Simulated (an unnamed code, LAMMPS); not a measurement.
# Settings and their price: amorphous Hg30S21Se9 (60 atoms)

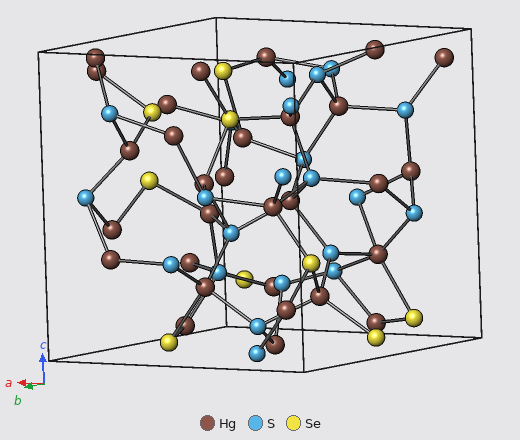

The cell (mercury brown, sulfur blue, selenium yellow). Some periodic images of atoms are drawn too.

Density of this cell: 7.30 g/cm³. The cell holds 60 atoms: 30 Hg, 21 S and 9 Se. Cell: a = 11.895 Å, b = 11.895 Å, c = 11.895 Å, α = 90.0°, β = 90.0°, γ = 90.0°. 60 atoms (30 Hg, 21 S, 9 Se) placed at random at 7.3 g/cm³, melted at 2500 K for 10 ps at fixed volume with the Stillinger-Weber II-VI potential (Zhou et al., Phys. Rev. B 88, 085309 (2013)). Quenched from 2500 K to 300 K at 3 K/ps and fixed volume, held 5 ps, then minimised at fixed cell.

Geometry: as in the input.

Reference run: Kohn-Sham DFT, PBE, PAW (set soft_2, large core), plane waves (unnamed code), cutoff 420 eV, Γ point, fermi-dirac smearing of 0.05 eV.

* r.m.s. force component: 0.3541 eV/Å
* pressure: 0.8549 GPa
* spacing of highest filled and lowest empty level: 0.0484 eV
* SCF cycles: 14
* time: 9.9 s on 4 threads of AMD EPYC 9R45, shared host

Q: Estimate how much each variant changes the results, and its time and memory.
- small-core PAW
- support functions low
- k-mesh 2×2×2
- spin polarised
- cutoff 600 eV
- cutoff 200 eV
- functional BLYP
- functional r2SCAN (small core, 500 eV)

Differences are against the plane-wave reference (Kohn-Sham DFT, PBE, PAW (set soft_2, large core), plane waves), whose r.m.s. force component is 0.354 eV/Å. Energies are set beside the reference only for runs with its functional, potentials and electron count. The program adds a Pulay correction for the finite basis to its stress, so pressure follows the cutoff otherwise than in a code without one. Times are for 4 threads of AMD EPYC 9R45, shared host. The reference's time includes ELF and grids, which some other runs skip.

| run | Δ force, r.m.s. (meV/Å) | share of r.m.s. force (%) | Δ energy (meV/atom) | Δ pressure (GPa) | cycles | time | host memory (GiB) |
| --- | --- | --- | --- | --- | --- | --- | --- |
| reference | - | - | - | - | 14 | 9.9 s | 1.9 |
| small-core PAW | 0.855 | 0.241 | - | 0.0139 | 13 | 12 s | 2.6 |
| support functions low | 1.09 | 0.307 | -1.65 | 0.0117 | 13 | 56 s | 2.6 |
| k-mesh 2×2×2 | 73.9 | 20.9 | 5.12 | 0.0111 | 13 | 73 s | 6.4 |
| spin polarised | 23.1 | 6.51 | -0.715 | 0.022 | 51 | 2.4 min | 3.6 |
| cutoff 600 eV | 0.294 | 0.0831 | -1.02 | -0.0037 | 14 | 14 s | 3.0 |
| cutoff 200 eV | 62.7 | 17.7 | 2894 | -0.116 | 15 | 3.6 s | 0.95 |
| functional BLYP | 84.9 | 24.0 | - | 3.54 | 14 | 8.9 s | 1.9 |
| functional r2SCAN (small core, 500 eV) | 84.9 | 24.0 | - | -1.49 | 14 | 32 s | 5.1 |

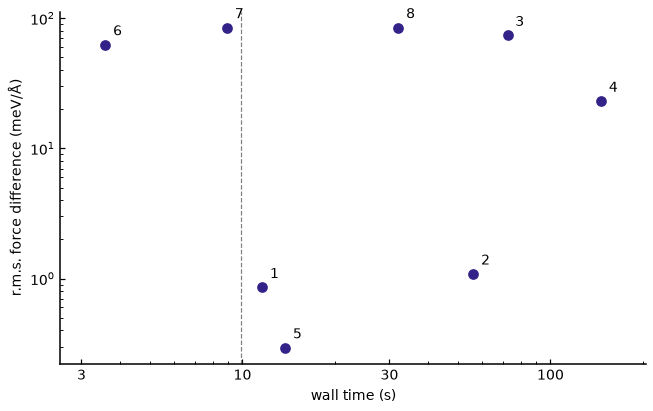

Force difference from the reference against wall time; the dashed line marks the reference's time. Points: 1 small-core PAW; 2 support functions low; 3 k-mesh 2×2×2; 4 spin polarised; 5 cutoff 600 eV; 6 cutoff 200 eV; 7 functional BLYP; 8 functional r2SCAN (small core, 500 eV).

Among the changes of functional, dispersion, potentials or spin set against this reference that can be judged, functional BLYP moves the forces most, by 85 meV/Å r.m.s. (24 %). Left aside here: functional r2SCAN (small core, 500 eV) (85 meV/Å). Among numerical settings the force difference runs from 0.29 meV/Å (cutoff 600 eV) to 74 meV/Å (k-mesh 2×2×2). The tighter setting k-mesh 2×2×2 moves forces by 21 %, so the reference isn't converged in that respect. At 60 atoms the run with support functions low takes roughly 5.7 times the time of plane waves (whose run also made extra analyses, so the like-for-like ratio is larger), in 13 SCF cycles against 14. Differences between support functions and plane waves include what basis error the plane-wave run still has. 

[Hosts, paths, dates, database ids (printed as entryN), source tags and the programs' standing remarks are cut or masked in the printed files.]
